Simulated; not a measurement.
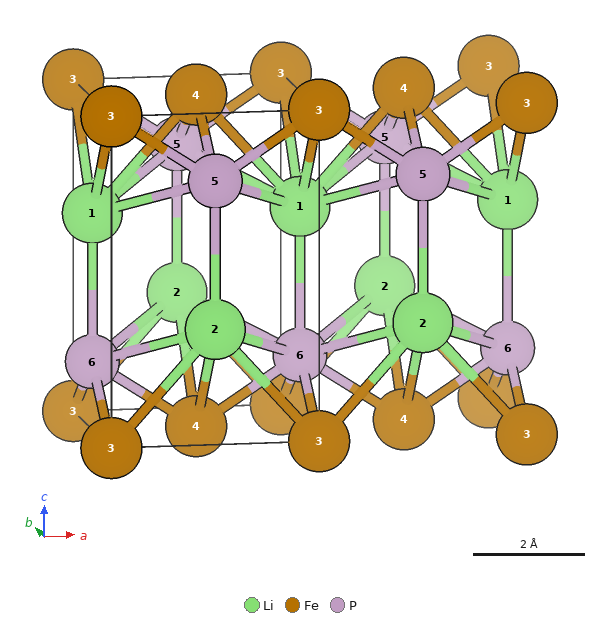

Fig. 1: The structure as given in the input (ball-and-stick view of the cell of the calculation, repeated 2 × 1 × 1, seen slightly off an axis; atoms are numbered from 1 in the order of the input).

# LiFeP: single-point calculation

LiFeP (6 atoms in the cell), computed with DFT, PBE, plane waves, PAW, no spin polarisation.

The structure derives from a Materials Project entry. The geometry comes from this level: r2SCAN (a point of a series of volumes). Figures and captions count atoms from 1; the log counts them from 0 in places.

## Input
```yaml
crystal:
  lattice:
    - [3.8072452195, 0.0, 0.0]
    - [0.0, 3.8072452195, 0.0]
    - [0.0, 0.0, 6.0762155187]
  atoms:
    - { symbol: Li, position: [0.0, 0.5, 0.6526033962] }
    - { symbol: Li, position: [0.5, 0.0, 0.3473966038] }
    - { symbol: Fe, position: [0.0, 0.0, 0.0] }
    - { symbol: Fe, position: [0.5, 0.5, 0.0] }
    - { symbol: P, position: [0.5, 0.0, 0.795103247] }
    - { symbol: P, position: [0.0, 0.5, 0.204896753] }
kpoints:
  mp_grid: { grid: [4, 4, 2] }
hamiltonian:
  xc: pbe
scf:
  occupations: { method: fermi_dirac, width: 0.02 }
  n_extra_bands: 5
output:
  forces: true
  stress: true
  eigenvalues: true
basis:
  ecutwfc: 260
```

Hardware: 2 threads of Intel Xeon @ 2.50GHz (Skylake/Cascade Lake), 192 GiB of memory available, shared host.

Launched with:
```bash
dft run input.yaml --threads 2 --pin off --max-ram 3686MiB --backend cpu --events-out ev --progress --plain --runs-dir out
```

## Log
```
Warning: basis.ecutwfc = 260 eV is below the records' recommended 420 eV, and the density's cutoff is lower with it unless basis.ecutrho_ratio is high enough to keep the records' density cutoff: compare with a run at a higher cutoff
scf.n_extra_bands = 5 over 24 filled bands (N_el = 48.0): the run solves 29 bands
Engine: dft, x86_64-unknown-linux-gnu
Pseudopotentials: kind: paw
Pseudopotential: Li, paw, valence charge 3, recommended cutoff 420 eV (normal), Li.paw
Pseudopotential: Fe, paw, valence charge 16, recommended cutoff 420 eV (normal), Fe.paw
Pseudopotential: P, paw, valence charge 5, recommended cutoff 420 eV (normal), P.paw
Functional definition: PBE
  parameter kappa = 0.804
  parameter beta = 0.06672455060314922
  exchange = pbe_x(kappa = kappa, mu = beta*pi^2/3)
  correlation = pbe_c(beta = beta)
Crystal: 6 atoms, lattice volume = 88.075 Å³
Basis set: ecut = 260 eV, 823 PW (Γ), exchange–correlation on 48×48×64 points (8 copies of the dense FFT grid, shifted against one another)
Bands: 29, of which v1, the nominal top of the filled ones, is band 24 counted from 1 (23 counted from 0)
Symmetry: 16 space group operations
Space group: P4/nmm (ITA 129), of the structure as read, at distance tolerance 4.4e-5 Å
k-points: 12 of 32
Non-local potential: Li, projectors of the file, l = 0: 3, l = 1: 2, l = 2: 1
Non-local potential: Fe, projectors of the file, l = 0: 3, l = 1: 2, l = 2: 3, l = 3: 1
Non-local potential: P, projectors of the file, l = 0: 2, l = 1: 2, l = 2: 2
PAW form: soft (Blöchl's): semilocal exchange-correlation on the pseudo side does not see the compensation charge
PAW one-centre angular grid: Li, 110 points (default); XC on 64 Gauss nodes
PAW one-centre angular grid: Fe, 590 points (default); XC on 64 Gauss nodes
PAW one-centre angular grid: P, 110 points (default); XC on 64 Gauss nodes
Initial density: superposition of atomic densities (neutral atoms: chi_scale 0, normalization atom), corrected by the library's trained network
Initial wavefunctions: pseudopotential atomic-orbital guess
Functional: x = pbe(κ = 0.804, μ = 0.2195149727645171), c = pbe(β = 0.06672455060314922)
SCF iter   1: F=—  HF=-10881.365745 eV  |F-HF|=—  |Δ(HF+E_count)|=         —  Δρ=2.32e-2  dr2=2.97e-1  ethr=1.77e-3  ⟨swp⟩=6.8  Hψ=1487  notcnv=0
preconditioner: auto → Resta (q_TF=auto, 2.466 Å⁻¹)  ε∞=16.0  [insulator: Δε(μ)=0.082 eV  Ē_g=5.398 eV  σ=0.020 eV  W_gap=0.63  n_scr=20 (ndim 8)  ℏωp=20.9 eV  f_vac=0.006  D(μ)=2.35/eV (n_scr^D=16)  ε∞_Penn≈16.0]
SCF iter   2: F=—  HF=-10881.187817 eV  |F-HF|=—  |Δ(HF+E_count)|=   1.78e-1  Δρ=1.12e-2  dr2=8.29e-2  ethr=6.20e-4  ⟨swp⟩=2.2  Hψ=777  notcnv=0  defer=5
preconditioner: auto → Kerker (q_TF=auto, 2.466 Å⁻¹)  [metal: Δε(μ)=0.027 eV  Ē_g=5.341 eV  σ=0.020 eV  W_gap=0.30  n_scr=20 (ndim 8)  ℏωp=20.9 eV  f_vac=0.006  D(μ)=3.07/eV (n_scr^D=20)]
SCF iter   3: F=—  HF=-10881.165795 eV  |F-HF|=—  |Δ(HF+E_count)|=   2.20e-2  Δρ=8.49e-3  dr2=5.43e-2  ethr=1.73e-4  ⟨swp⟩=2.3  Hψ=482  notcnv=0  defer=6
SCF iter   4: F=—  HF=-10881.156097 eV  |F-HF|=—  |Δ(HF+E_count)|=   9.70e-3  Δρ=1.57e-3  dr2=2.67e-3  ethr=1.13e-4  ⟨swp⟩=2.0  Hψ=475  notcnv=0  defer=6
SCF iter   5: F=—  HF=-10881.156034 eV  |F-HF|=—  |Δ(HF+E_count)|=   6.30e-5  Δρ=7.07e-4  dr2=5.94e-4  ethr=5.56e-6  ⟨swp⟩=1.6  Hψ=368  notcnv=0  defer=6
SCF iter   6: F=—  HF=-10881.155980 eV  |F-HF|=—  |Δ(HF+E_count)|=   5.36e-5  Δρ=4.72e-4  dr2=9.21e-5  ethr=1.24e-6  ⟨swp⟩=1.9  Hψ=395  notcnv=0  defer=6
SCF iter   7: F=—  HF=-10881.156520 eV  |F-HF|=—  |Δ(HF+E_count)|=   5.39e-4  Δρ=7.16e-5  dr2=1.24e-5  ethr=1.92e-7  ⟨swp⟩=2.1  Hψ=418  notcnv=0  defer=6
SCF iter   8: F=—  HF=-10881.156518 eV  |F-HF|=—  |Δ(HF+E_count)|=   1.59e-6  Δρ=2.23e-5  dr2=9.02e-7  ethr=2.58e-8  ⟨swp⟩=2.0  Hψ=452  notcnv=0  defer=6
SCF iter   9: F=-10881.156518 eV  HF=-10881.156518 eV  |F-HF|=1.66e-8  |Δ(HF+E_count)|=   7.18e-8  Δρ=4.04e-6  dr2=1.23e-8  ethr=2.08e-10  ⟨swp⟩=6.8  Hψ=1617  notcnv=0
SCF 1 converged in 9 iterations: F = -10881.156518 eV  dr2 = 1.23e-8
  greatest PAW one-centre occupation: 1.010 electrons in one spin orbital (limit 2), on the Fe atom at site 3 (counted from 0), in its partial waves of l = 1
SCF converged after 9 iterations
Free energy (F): -10881.156518 eV
Harris-Foulkes:  -10881.156518 eV  (|F-HF|=1.66e-8)
Internal energy: -10881.152633 eV  (E = F + TS)
E sigma→0 (E₀):  -10881.154576 eV
Entropy (-TS):   -0.003885 eV (-0.647 meV/atom)
Fermi energy:    8.705393 eV
--- Per-component energies (eV) ---
  E_band       = -853.425465
  E_kinetic    = 903.267844
  E_local      = -8504.139751  (includes V_loc(G=0)·N_el)
  E_nonlocal   = 468.095021
  E_hartree    = 3721.108005
  E_xc         = -382.280900
  E_vxc        = -455.550675  (∫ρ·V_xc dr)
  E_paw        = -3945.211257  (= ΣΔE_a)
  E_vpaw       = -707.328440  (= ΣTr[D̂ρ^β])
  E_aug_tail   = 0.010470  (compensation charges beyond the density's cutoff)
  E_ewald      = -3142.002065
  E_smearing   = -0.003885  (= −TS)
  E_closure    = 0.000000  (closes the sum)
  Σ components = -10881.156518   (vs F -10881.156518, Δ=0.00e0)
--- Forces (eV/Å), atoms counted from 1 ---
  atom   1  Li    -0.00000000     0.00000000     0.14120332
  atom   2  Li     0.00000000     0.00000000    -0.14120332
  atom   3  Fe    -0.00000000     0.00000000     0.00000000
  atom   4  Fe     0.00000000     0.00000000    -0.00000000
  atom   5  P      0.00000000     0.00000000     0.53557083
  atom   6  P     -0.00000000     0.00000000    -0.53557083
  max |Σ_I F_I| component: 2.07e-25 eV/Å
--- Stress (GPa, compression-positive) ---
       -7.927429      -0.000000      -0.000000
       -0.000000      -7.927429      -0.000000
       -0.000000      -0.000000      -6.150127
  P = ⅓ Tr σ = -7.3350 GPa (-73.350 kbar)
--- Band table (eV; the first three rows and the last of 12) ---
  k-point 0: bands = ["-78.3128", "-78.2869", "-44.3952", "-44.3952", "-44.3166", "-44.3166", "-44.1656", "-44.1439", "-37.7294", "-37.7253", "-3.3519", "-1.6215", "3.4529", "4.4661", "5.1639", "5.1639", "5.9177", "5.9177", "6.1341", "8.0089", "8.0155", "8.7245", "8.7245", "8.7249", "9.5325", "10.5576", "11.5529", "11.5529", "11.8814"]
  k-point 1: bands = ["-78.3135", "-78.2833", "-44.3814", "-44.3814", "-44.3212", "-44.3212", "-44.1657", "-44.1472", "-37.7303", "-37.7233", "-3.2417", "-1.8769", "3.9172", "4.5045", "5.0525", "5.0525", "6.0602", "6.0602", "6.1294", "8.1060", "8.4769", "8.6885", "8.7081", "8.8266", "8.8266", "9.6110", "10.9213", "10.9213", "13.0100"]
  k-point 2: bands = ["-78.3084", "-78.2913", "-44.4012", "-44.3863", "-44.3397", "-44.3261", "-44.1548", "-44.1366", "-37.7300", "-37.7247", "-2.9339", "-1.6067", "3.8358", "4.3824", "4.6704", "5.2054", "5.2684", "5.8308", "6.4859", "7.7699", "8.0915", "8.2841", "8.3130", "8.3138", "9.7160", "10.0253", "10.1728", "11.3980", "12.8451"]
  k-point 11: bands = ["-78.3007", "-78.3007", "-44.4224", "-44.4224", "-44.3254", "-44.3254", "-44.1512", "-44.1512", "-37.7279", "-37.7279", "-1.3939", "-1.3939", "3.2872", "3.2872", "5.0290", "5.0290", "6.0630", "6.0630", "6.8375", "6.8375", "7.0391", "7.0391", "7.7694", "7.7694", "8.3830", "8.3830", "9.7823", "9.7823", "13.6803"]
```

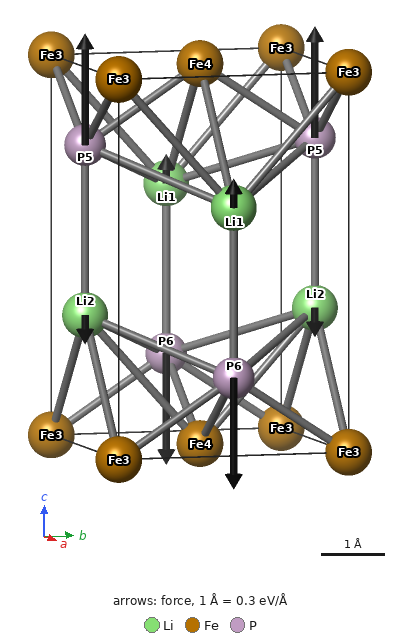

Fig. 2: Forces on the atoms as black arrows (ball-and-stick view of the cell of the calculation, seen slightly off an axis; atoms are numbered from 1 in the order of the input). The largest act on P5, P6 (0.54 eV/Å). 

## Summary

| quantity | value |
| --- | --- |
| outcome | converged |
| space group (tolerance 0.01 Å) | P4/nmm (129) |
| electrons treated | 48 |
| free energy | −10881.1565 eV |
| Fermi energy | 8.705 eV |
| band gap | none (metallic) |
| pressure | −7.33 GPa |
| largest force (length of the vector) | 0.536 eV/Å |
| wall time | 1.4 s (CPU time 2.4 s) |
| peak memory | 0.34 GiB |

## Remarks

The program warns: the cutoff is below the recommended one. The run has no spin polarisation, so a magnetic state may lie lower. The k-point mesh is coarse for a cell of this size, so the results may not be converged.
